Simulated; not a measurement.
# Zone-centre vibrations of EuS

EuS, cubic, space group Fm3̄m (No. 225), with a = 5.997 Å. The modes were computed with PBE+U by linear response on a 4 × 4 × 4 mesh of wavevectors, at the computed lattice constants. Each line is drawn with a width of 10 cm⁻¹, chosen for the plot; the lines are those of transverse modes, and the longitudinal ones of polar modes lie higher.

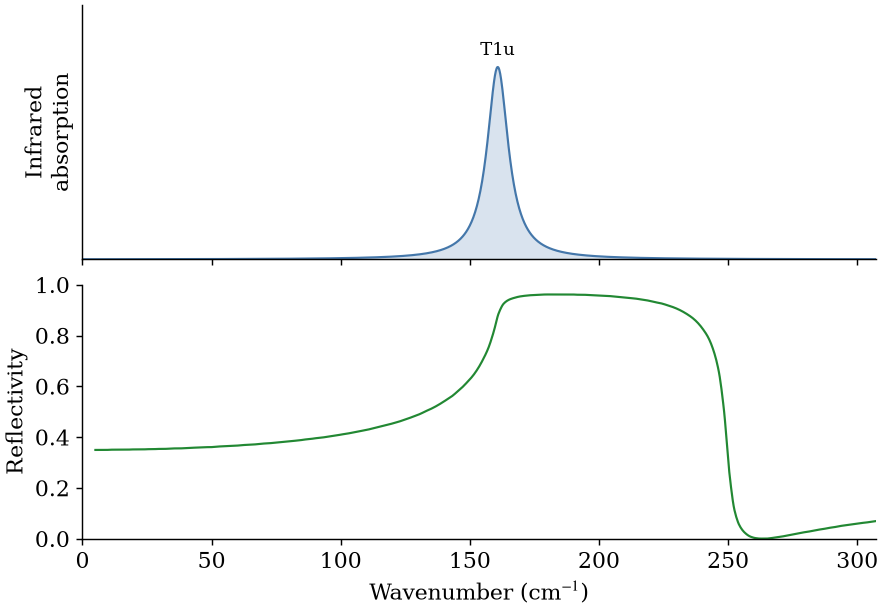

With two atoms in the primitive cell there are 3 optical modes. The two transverse ones lie at 160.8 cm⁻¹; the longitudinal one is lifted by its electric field. More than 80 % of the light is reflected from about 160 to 240 cm⁻¹: the reststrahlen band. The reflectivity treats each mode as an oscillator whose damping is assumed to be 2 % of its frequency.

The run is spin-polarised and ferromagnetic; other magnetic orders weren't compared here.

Run time: 55 min on 4 threads of AMD EPYC (Zen 3), shared host (DFPT phonons, PBE+U, spin-polarised, EuS, 2 atoms, k-mesh 12×12×12, cutoff 420 eV, q-mesh 4×4×4).
